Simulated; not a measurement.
# Relaxation around a C vacancy in SiC

A C vacancy in SiC, a crystal with space group P6₃mc: charge state −2, in a supercell of 107 atoms. The atoms were relaxed with r²SCAN.

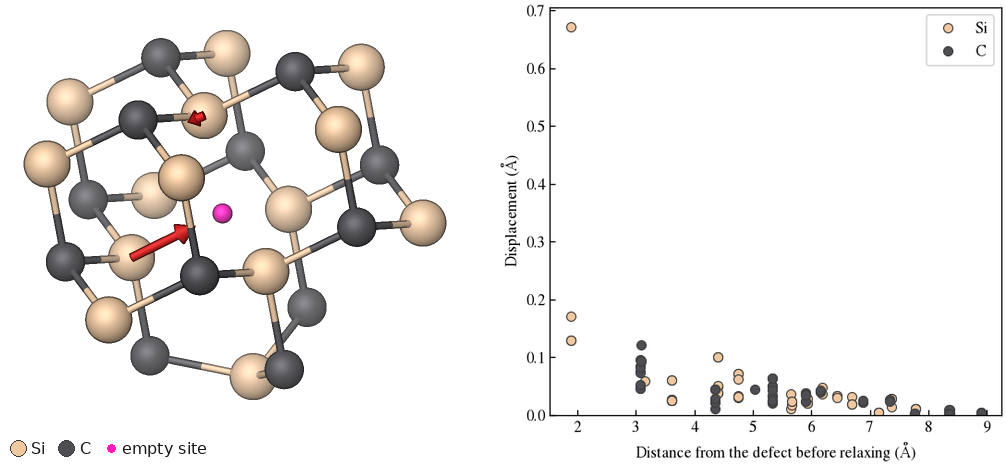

Left: the surroundings of the defect before relaxing, with arrows 2 times as long as the displacements. Right: how far each atom moves.

The nearest neighbours of the empty site are four Si. Their distance from it shrinks from 1.89 to 1.69 Å on average. They don't all do so alike: afterwards they lie between 1.21 and 1.85 Å away. The largest displacement is 0.67 Å; beyond 4.6 Å, half the shortest distance between a defect and its periodic image, no atom moves by more than 0.08 Å.

Measured cost: 3.8 min on 4 threads of Arm Neoverse V2, shared host (relaxation of atoms, r2SCAN, Si54C53, 107 atoms, charge -2, k-mesh 1×1×1, cutoff 500 eV).
